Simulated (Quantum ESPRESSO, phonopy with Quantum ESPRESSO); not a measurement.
# Grüneisen parameters and expansion of BAs (F-43m), part 7 of 9

Wanted: mode Grüneisen parameters of BAs and a free-energy fit over volumes.

Measurements to reproduce:
- volume expansion coefficient 11.55 1e-6/K near room temperature (given in “Basic Physical Properties of Cubic Boron Arsenide (three times its linear coefficient)”, 2019, arxiv:1911.11281)
- volume expansion coefficient 10.8 1e-6/K near room temperature (given in “Thermal expansion coefficients of high thermal conducting BAs and BP materials (three times its linear coefficient)”, 2019, arxiv:1906.04101)

Quantum ESPRESSO 7.5; DFT PBE+D3(BJ), scalar-relativistic, plane waves, GBRV ultrasoft pseudopotentials.

So far. Step 15 (Ground state at this cell, V/V0 0.985): The run ends at a pressure of 2.18 GPa. Step 17 (Zone-centre response): The Born charges sum to zero within 0.0036 e; the rest is removed before use. Acoustic frequencies in this log differ from zero by the error of the sum rule, which ph.x does not impose.

## (18) A displaced supercell

One atom (for the harmonic constants) or a pair of atoms (for the cubic ones) is moved by a few hundredths of an ångström; the forces on all atoms give a column of force constants. The threshold is tight because the forces are small.

System of this step: BAs. The cell holds 54 atoms: 27 B and 27 As. Its edges and angles: a = 10.079 Å, b = 10.079 Å, c = 10.079 Å, α = 60.0°, β = 60.0°, γ = 60.0°. It derives from BAs, repeated 3×3×3.

Contents of disp-00001.in:

```
&CONTROL
  calculation = 'scf'
  prefix      = 'x'
  outdir      = './tmp'
  pseudo_dir  = './pseudo'
  tprnfor     = .true.
  disk_io     = 'none'
/
&SYSTEM
  ibrav           = 0
  nat             = 54
  ntyp            = 2
  ecutwfc         = 40.0
  ecutrho         = 240.0
  occupations     = 'fixed'
  nbnd            = 110
  vdw_corr        = 'grimme-d3'
  dftd3_version   = 4
  dftd3_threebody = .false.
/
&ELECTRONS
  conv_thr         = 1.0d-11
  mixing_beta      = 0.7
  electron_maxstep = 100
/
ATOMIC_SPECIES
 B      10.8100  B.upf
 As     74.9216  As.upf
CELL_PARAMETERS angstrom
     0.000000000    7.126643852    7.126643852
     7.126643852    0.000000000    7.126643852
     7.126643852    7.126643852    0.000000000
ATOMIC_POSITIONS crystal
 B      0.001984403   0.000000000   0.000000000
 B      0.333333333   0.000000000   0.000000000
 B      0.666666667   0.000000000   0.000000000
 B      0.000000000   0.333333333   0.000000000
 B      0.333333333   0.333333333   0.000000000
 B      0.666666667   0.333333333   0.000000000
 B      0.000000000   0.666666667   0.000000000
 B      0.333333333   0.666666667   0.000000000
 B      0.666666667   0.666666667   0.000000000
 B      0.000000000   0.000000000   0.333333333
 B      0.333333333   0.000000000   0.333333333
 B      0.666666667   0.000000000   0.333333333
 B      0.000000000   0.333333333   0.333333333
 B      0.333333333   0.333333333   0.333333333
 B      0.666666667   0.333333333   0.333333333
 B      0.000000000   0.666666667   0.333333333
 B      0.333333333   0.666666667   0.333333333
 B      0.666666667   0.666666667   0.333333333
 B      0.000000000   0.000000000   0.666666667
 B      0.333333333   0.000000000   0.666666667
 B      0.666666667   0.000000000   0.666666667
 B      0.000000000   0.333333333   0.666666667
 B      0.333333333   0.333333333   0.666666667
 B      0.666666667   0.333333333   0.666666667
 B      0.000000000   0.666666667   0.666666667
 B      0.333333333   0.666666667   0.666666667
 B      0.666666667   0.666666667   0.666666667
 As     0.083333333   0.083333333   0.083333333
 As     0.416666667   0.083333333   0.083333333
 As     0.750000000   0.083333333   0.083333333
 As     0.083333333   0.416666667   0.083333333
 As     0.416666667   0.416666667   0.083333333
 As     0.750000000   0.416666667   0.083333333
 As     0.083333333   0.750000000   0.083333333
 As     0.416666667   0.750000000   0.083333333
 As     0.750000000   0.750000000   0.083333333
 As     0.083333333   0.083333333   0.416666667
 As     0.416666667   0.083333333   0.416666667
 As     0.750000000   0.083333333   0.416666667
 As     0.083333333   0.416666667   0.416666667
 As     0.416666667   0.416666667   0.416666667
 As     0.750000000   0.416666667   0.416666667
 As     0.083333333   0.750000000   0.416666667
 As     0.416666667   0.750000000   0.416666667
 As     0.750000000   0.750000000   0.416666667
 As     0.083333333   0.083333333   0.750000000
 As     0.416666667   0.083333333   0.750000000
 As     0.750000000   0.083333333   0.750000000
 As     0.083333333   0.416666667   0.750000000
 As     0.416666667   0.416666667   0.750000000
 As     0.750000000   0.416666667   0.750000000
 As     0.083333333   0.750000000   0.750000000
 As     0.416666667   0.750000000   0.750000000
 As     0.750000000   0.750000000   0.750000000
K_POINTS automatic
 3 3 3 0 0 0
```

Started as:

```bash
$ OMP_NUM_THREADS=1 mpirun -n 4 pw.x -nk 4 -in disp-00001.in > disp-00001.out
```

Output:

```text
[banner, memory and clock lines left out]
Program PWSCF v.7.5

     Message from routine setup:
     using ibrav=0 with symmetry is DISCOURAGED, use correct ibrav instead

     G-vector sticks info

     bravais-lattice index     =            0
     lattice parameter (alat)  =      19.0458  a.u.
     unit-cell volume          =    4885.1934 (a.u.)^3
     number of atoms/cell      =           54
     number of atomic types    =            2
     number of electrons       =       216.00
[...]
atom    1 type  1   force =    -0.00036541   -0.00971654   -0.00971654
     atom    2 type  1   force =     0.00022895    0.00031737    0.00031737
     atom    3 type  1   force =    -0.00022524    0.00030208    0.00030208
[...]
atom   53 type  2   force =     0.00008243   -0.00001088   -0.00001088
     atom   54 type  2   force =    -0.00000004   -0.00002486   -0.00002486

     Total force =     0.016290     Total SCF correction =     0.000002
     Message from routine punch:
     Nothing written, as per user request (disk_io='none')
[key lines of the parts left out:]
!    total energy              =   -1261.29856093 Ry
convergence has been achieved in  17 iterations
```

Run time: 11 min. Hardware: 4 MPI ranks of Arm Neoverse V2, shared host; 46 min of CPU time.

## (19) Phonons, V/V0 0.985

This step: DFT PBE+D3(BJ), scalar-relativistic, plane waves, GBRV ultrasoft pseudopotentials (phonopy with Quantum ESPRESSO 4.10.0 / 7.5).

Elapsed: 12 min, on 8 threads; 1.5 h of CPU time.

Phonopy, LO-TO term from ph.x's tensors. Phonon branches along the path, in cm⁻¹:

| point | branch 1 | branch 2 | branch 3 | branch 4 | branch 5 | branch 6 |
| --- | --- | --- | --- | --- | --- | --- |
| Γ | 0 | 0 | 0 | 710 | 710 | 714 |
| X | 188 | 188 | 324 | 638 | 638 | 744 |
| U | 186 | 245 | 295 | 640 | 650 | 731 |
| jump to K | 186 | 245 | 295 | 640 | 650 | 731 |
| Γ | 0 | 0 | 0 | 710 | 710 | 714 |
| L | 138 | 138 | 316 | 682 | 682 | 717 |
| W | 214 | 250 | 278 | 637 | 653 | 726 |
| X | 188 | 188 | 324 | 638 | 638 | 744 |

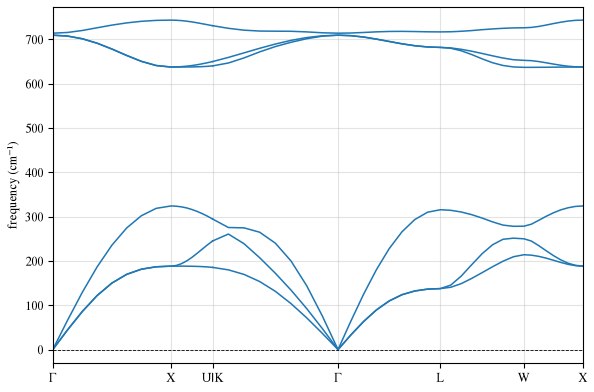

Phonon branches along the path.

No mode is imaginary beyond numerical noise along the path. The highest zone-centre mode (no LO–TO term) moved by +1.5 % for a volume change of -1.5 %.

The time given is that of the 2 pw.x runs on displaced cells behind this step.

## (20) Self-consistent run, V/V0 1.03

A tight ground state at this cell gives the energy of this member; its pressure is the stress at this cutoff, which can carry an offset from the finite basis.

This step: DFT PBE+D3(BJ), scalar-relativistic, plane waves, GBRV ultrasoft pseudopotentials (Quantum ESPRESSO 7.5).

System of this step: BAs. Symmetry: F-43m, No. 216, cubic system. The conventional cell has a = 4.822 Å, b = 4.822 Å, c = 4.822 Å, α = 90.00°, β = 90.00°, γ = 90.00°. B has 4 As at 2.09 Å nearest. As has 4 B at 2.09 Å nearest. Farther neighbours are not listed.

Contents of scf.in:

```
&CONTROL
  calculation = 'scf'
  prefix      = 'x'
  outdir      = './tmp'
  pseudo_dir  = './pseudo'
  tprnfor     = .true.
  tstress     = .true.
/
&SYSTEM
  ibrav           = 0
  nat             = 2
  ntyp            = 2
  ecutwfc         = 40.0
  ecutrho         = 240.0
  occupations     = 'fixed'
  nbnd            = 6
  vdw_corr        = 'grimme-d3'
  dftd3_version   = 4
  dftd3_threebody = .false.
/
&ELECTRONS
  conv_thr         = 1.0d-12
  mixing_beta      = 0.7
  electron_maxstep = 100
/
ATOMIC_SPECIES
 B      10.8100  B.upf
 As     74.9216  As.upf
CELL_PARAMETERS angstrom
     0.000000000    2.411186476    2.411186476
     2.411186476    0.000000000    2.411186476
     2.411186476    2.411186476    0.000000000
ATOMIC_POSITIONS crystal
 B      0.000000000   0.000000000   0.000000000
 As     0.250000000   0.250000000   0.250000000
K_POINTS automatic
 12 12 12 0 0 0
```

Started as:

```bash
$ OMP_NUM_THREADS=1 mpirun -n 8 pw.x -nk 8 -in scf.in > scf.out
```

Output:

```text
[banner, memory and clock lines left out]
Program PWSCF v.7.5

     Message from routine setup:
     using ibrav=0 with symmetry is DISCOURAGED, use correct ibrav instead

     G-vector sticks info

     bravais-lattice index     =            0
     lattice parameter (alat)  =       6.4438  a.u.
     unit-cell volume          =     189.1991 (a.u.)^3
     number of atoms/cell      =            2
     number of atomic types    =            2
     number of electrons       =         8.00
[...]
atom    2 type  2   force =    -0.00000000   -0.00000000    0.00000000

     Total force =     0.000000     Total SCF correction =     0.000000

     Computing stress (Cartesian axis) and pressure

          total   stress  (Ry/bohr**3)                   (kbar)     P=      -38.77
[...]
-0.00000000  -0.00026356  -0.00000000           -0.00      -38.77       -0.00
   0.00000000   0.00000000  -0.00026356            0.00        0.00      -38.77

     XML data file, charge density, pseudopotentials, collected wavefunctions
[key lines of the parts left out:]
!    total energy              =     -46.71432449 Ry
convergence has been achieved in  12 iterations
```

The job ended after 2.1 s (8 MPI ranks).

The run ends at a pressure of -3.88 GPa.

## (21) Ph1.030 field d3hess

Contents of d3hess.in:

```
&INPUT
  prefix = 'x'
  outdir = './tmp'
  step   = 0.001
/
```

Started as:

```bash
$ d3hess.x -in d3hess.in > d3hess.out
```

Output:

```text
[banner, memory and clock lines left out]
Program d3hess v.7.5

     ./tmp/x.save/

     IMPORTANT: XC functional enforced from input :
     Exchange-correlation= PBE
                           (   1   4   3   4   0   0   0)
     Any further DFT definition will be discarded
     Please, verify this is what you really want

     G-vector sticks info

     Differentiation step:           0.001000000000
     DFT-D3 version:    4
     DFT-D3 threebody: F
     Using a general (and memory consuming) algorithm for any q

 |G(force)| =   9.9279300015555939E-003  supercell gradient
[...]
|H(unit cell)| =   1.2398962984463284E-006
[...]
|H(unit cell)| =   1.2398962984517531E-006
     Displacement step:    2   3  -1

 |G(force)| =   9.9287990842158620E-003  supercell gradient
 |G(force)| =   6.3003866740879470E-007  supercell gradient for atoms in the unit cell
 |G(force)| =   6.3003866740879470E-007  unit cell gradient
     Displacement step:    2   3   1

 |G(force)| =   9.9282892978777258E-003  supercell gradient
 |G(force)| =   6.1722237528773768E-007  supercell gradient for atoms in the unit cell
 |G(force)| =   6.1722237528773768E-007  unit cell gradient
 |H(unit cell)| =   1.2398962984590854E-006

     Writing Hessian on file: ./tmp/x.hess
```

Run time: 2 s. Hardware: 1 thread.

## (22) Born charges and dielectric tensor

In a polar crystal the Born charges and ε∞ give the long-range dipole term that a finite supercell misses. They are those of this k-mesh and were not tested on a denser one; where the gap is small they converge slowly, and the LO modes with them.

Contents of ph.in:

```
phonons
&INPUTPH
  prefix = 'x'
  outdir = './tmp'
  fildyn = 'x.dyn'
  tr2_ph = 1.0d-18
  epsil  = .true.
/
0.000000000 0.000000000 0.000000000
```

scf.in is that of step 20.

Started as:

```bash
$ OMP_NUM_THREADS=1 mpirun -n 8 ph.x -nk 8 -in ph.in > ph.out
```

Output:

```text
[banner, memory and clock lines left out]
Program PHONON v.7.5

     ./tmp/x.save/

     IMPORTANT: XC functional enforced from input :
     Exchange-correlation= PBE
                           (   1   4   3   4   0   0   0)
     Any further DFT definition will be discarded
     Please, verify this is what you really want

     G-vector sticks info

     Reading collected, re-writing distributed wavefunctions in ./tmp/

     Number and degeneracy of irreps per q-point
       N         xq(1)         xq(2)         xq(3)   N irreps
[...]
freq (    1) =       0.393013 [THz] =      13.109501 [cm-1]
     freq (    2) =       0.393013 [THz] =      13.109501 [cm-1]
     freq (    3) =       0.393013 [THz] =      13.109501 [cm-1]
     freq (    4) =      20.339977 [THz] =     678.468601 [cm-1]
     freq (    5) =      20.339977 [THz] =     678.468601 [cm-1]
     freq (    6) =      20.339977 [THz] =     678.468601 [cm-1]
 **************************************************************************

     Mode symmetry, T_d (-43m)  point group:

     freq (   1-   3) =         13.1  [cm-1]   --> T_2  G_15 P_4   I+R
     freq (   4-   6) =        678.5  [cm-1]   --> T_2  G_15 P_4   I+R
```

The job ended after 19 s (8 MPI ranks; 2.5 min of CPU time).

The Born charges sum to zero within 0.0038 e; the rest is removed before use. Acoustic frequencies in this log differ from zero by the error of the sum rule, which ph.x does not impose.

## (23) Forces on a displaced cell

One atom (for the harmonic constants) or a pair of atoms (for the cubic ones) is moved by a few hundredths of an ångström; the forces on all atoms give a column of force constants. The threshold is tight because the forces are small.

System of this step: BAs. The cell holds 54 atoms: 27 B and 27 As. Its edges and angles: a = 10.230 Å, b = 10.230 Å, c = 10.230 Å, α = 60.0°, β = 60.0°, γ = 60.0°. It derives from BAs, repeated 3×3×3.

Changes to disp-00001.in since step 18:

```diff
@@ -29,7 +29,7 @@
 CELL_PARAMETERS angstrom
-     0.000000000    7.126643852    7.126643852
-     7.126643852    0.000000000    7.126643852
-     7.126643852    7.126643852    0.000000000
+     0.000000000    7.233559429    7.233559429
+     7.233559429    0.000000000    7.233559429
+     7.233559429    7.233559429    0.000000000
 ATOMIC_POSITIONS crystal
- B      0.001984403   0.000000000   0.000000000
+ B      0.001955073   0.000000000   0.000000000
  B      0.333333333   0.000000000   0.000000000
```

Started as:

```bash
$ OMP_NUM_THREADS=1 mpirun -n 4 pw.x -nk 4 -in disp-00001.in > disp-00001.out
```

Output:

```text
[banner, memory and clock lines left out]
Program PWSCF v.7.5

     Message from routine setup:
     using ibrav=0 with symmetry is DISCOURAGED, use correct ibrav instead

     G-vector sticks info

     bravais-lattice index     =            0
     lattice parameter (alat)  =      19.3315  a.u.
     unit-cell volume          =    5108.3749 (a.u.)^3
     number of atoms/cell      =           54
     number of atomic types    =            2
     number of electrons       =       216.00
[...]
atom    1 type  1   force =    -0.00032292   -0.00871740   -0.00871740
     atom    2 type  1   force =     0.00020379    0.00027470    0.00027470
     atom    3 type  1   force =    -0.00019940    0.00026084    0.00026084
[...]
atom   53 type  2   force =     0.00007526   -0.00000630   -0.00000630
     atom   54 type  2   force =     0.00000001   -0.00002399   -0.00002399

     Total force =     0.014529     Total SCF correction =     0.000001
     Message from routine punch:
     Nothing written, as per user request (disk_io='none')
[key lines of the parts left out:]
!    total energy              =   -1261.28465073 Ry
convergence has been achieved in  18 iterations
```

It took 13 min on 4 MPI ranks.

## (24) Phonons, V/V0 1.03

This step: DFT PBE+D3(BJ), scalar-relativistic, plane waves, GBRV ultrasoft pseudopotentials (phonopy with Quantum ESPRESSO 4.10.0 / 7.5).

The job ended after 13 min (8 threads).

No mode is imaginary beyond numerical noise along the path. The highest zone-centre mode (no LO–TO term) moved by -3.0 % for a volume change of +3.0 %.

The time given is that of the 2 pw.x runs on displaced cells behind this step.

## (25) Ground state at this cell, V/V0 0.97

A tight ground state at this cell gives the energy of this member; its pressure is the stress at this cutoff, which can carry an offset from the finite basis.

This step: DFT PBE+D3(BJ), scalar-relativistic, plane waves, GBRV ultrasoft pseudopotentials (Quantum ESPRESSO 7.5).

System of this step: BAs. Symmetry: F-43m, No. 216, cubic system. The conventional cell has a = 4.727 Å, b = 4.727 Å, c = 4.727 Å, α = 90.00°, β = 90.00°, γ = 90.00°. Nearest to B lie 4 As at 2.05 Å. Nearest to As lie 4 B at 2.05 Å. Farther neighbours are not listed.

Changes to scf.in since step 22:

```diff
@@ -29,5 +29,5 @@
 CELL_PARAMETERS angstrom
-     0.000000000    2.411186476    2.411186476
-     2.411186476    0.000000000    2.411186476
-     2.411186476    2.411186476    0.000000000
+     0.000000000    2.363427597    2.363427597
+     2.363427597    0.000000000    2.363427597
+     2.363427597    2.363427597    0.000000000
 ATOMIC_POSITIONS crystal
```

Started as:

```bash
$ OMP_NUM_THREADS=1 mpirun -n 8 pw.x -nk 8 -in scf.in > scf.out
```

Output:

```text
[banner, memory and clock lines left out]
Program PWSCF v.7.5

     Message from routine setup:
     using ibrav=0 with symmetry is DISCOURAGED, use correct ibrav instead

     G-vector sticks info

     bravais-lattice index     =            0
     lattice parameter (alat)  =       6.3162  a.u.
     unit-cell volume          =     178.1778 (a.u.)^3
     number of atoms/cell      =            2
     number of atomic types    =            2
     number of electrons       =         8.00
[...]
atom    2 type  2   force =     0.00000000   -0.00000000   -0.00000000

     Total force =     0.000000     Total SCF correction =     0.000000

     Computing stress (Cartesian axis) and pressure

          total   stress  (Ry/bohr**3)                   (kbar)     P=       45.34
[...]
-0.00000000   0.00030819  -0.00000000           -0.00       45.34       -0.00
  -0.00000000  -0.00000000   0.00030819           -0.00       -0.00       45.34

     XML data file, charge density, pseudopotentials, collected wavefunctions
[key lines of the parts left out:]
!    total energy              =     -46.71420308 Ry
convergence has been achieved in  11 iterations
```

Run time: 2.1 s. Hardware: 8 MPI ranks; 15 s of CPU time.

The run ends at a pressure of 4.53 GPa.

## (26) Ph0.970 field d3hess

d3hess.in is that of step 21.

Started as:

```bash
$ d3hess.x -in d3hess.in > d3hess.out
```

Output:

```text
[banner, memory and clock lines left out]
Program d3hess v.7.5

     ./tmp/x.save/

     IMPORTANT: XC functional enforced from input :
     Exchange-correlation= PBE
                           (   1   4   3   4   0   0   0)
     Any further DFT definition will be discarded
     Please, verify this is what you really want

     G-vector sticks info

     Differentiation step:           0.001000000000
     DFT-D3 version:    4
     DFT-D3 threebody: F
     Using a general (and memory consuming) algorithm for any q

 |G(force)| =   9.9819846572232872E-003  supercell gradient
[...]
|H(unit cell)| =   4.3340751276578257E-007
[...]
|H(unit cell)| =   4.3340751276447623E-007
     Displacement step:    2   3  -1

 |G(force)| =   9.9827525154736717E-003  supercell gradient
 |G(force)| =   2.2638852862352248E-007  supercell gradient for atoms in the unit cell
 |G(force)| =   2.2638852862352248E-007  unit cell gradient
     Displacement step:    2   3   1

 |G(force)| =   9.9816379107435255E-003  supercell gradient
 |G(force)| =   2.1371661319421431E-007  supercell gradient for atoms in the unit cell
 |G(force)| =   2.1371661319421431E-007  unit cell gradient
 |H(unit cell)| =   4.3340751275949272E-007

     Writing Hessian on file: ./tmp/x.hess
```

The job ended after 2.1 s (1 thread).

## (27) Zone-centre response

In a polar crystal the Born charges and ε∞ give the long-range dipole term that a finite supercell misses. They are those of this k-mesh and were not tested on a denser one; where the gap is small they converge slowly, and the LO modes with them.

ph.in is that of step 22.

scf.in is that of step 25.

Started as:

```bash
$ OMP_NUM_THREADS=1 mpirun -n 8 ph.x -nk 8 -in ph.in > ph.out
```

Output:

```text
[banner, memory and clock lines left out]
Program PHONON v.7.5

     ./tmp/x.save/

     IMPORTANT: XC functional enforced from input :
     Exchange-correlation= PBE
                           (   1   4   3   4   0   0   0)
     Any further DFT definition will be discarded
     Please, verify this is what you really want

     G-vector sticks info

     Reading collected, re-writing distributed wavefunctions in ./tmp/

     Number and degeneracy of irreps per q-point
       N         xq(1)         xq(2)         xq(3)   N irreps
[...]
freq (    1) =       0.229263 [THz] =       7.647389 [cm-1]
     freq (    2) =       0.229263 [THz] =       7.647389 [cm-1]
     freq (    3) =       0.229263 [THz] =       7.647389 [cm-1]
     freq (    4) =      21.606109 [THz] =     720.702209 [cm-1]
     freq (    5) =      21.606109 [THz] =     720.702209 [cm-1]
     freq (    6) =      21.606109 [THz] =     720.702209 [cm-1]
 **************************************************************************

     Mode symmetry, T_d (-43m)  point group:

     freq (   1-   3) =          7.6  [cm-1]   --> T_2  G_15 P_4   I+R
     freq (   4-   6) =        720.7  [cm-1]   --> T_2  G_15 P_4   I+R
```

It took 18 s on 8 MPI ranks.

ε∞:

```
9.66 0.00 0.00
0.00 9.66 0.00
0.00 0.00 9.66
```

The Born charges sum to zero within 0.0036 e; the rest is removed before use. Acoustic frequencies in this log differ from zero by the error of the sum rule, which ph.x does not impose.

[end of part 7 of 9]

[Logs are printed without paths, hosts, clocks, repeated set-up lines and the standing remarks that a program may print on its own settings, such as how far it seeks lower states.]

[Hosts, paths, dates, database ids (printed as entryN), source tags and the programs' standing remarks are cut or masked in the printed files.]

[A step with changed settings may run another functional than the one named; its input shows which.]

[Of the runs on displaced cells, only some may be shown.]
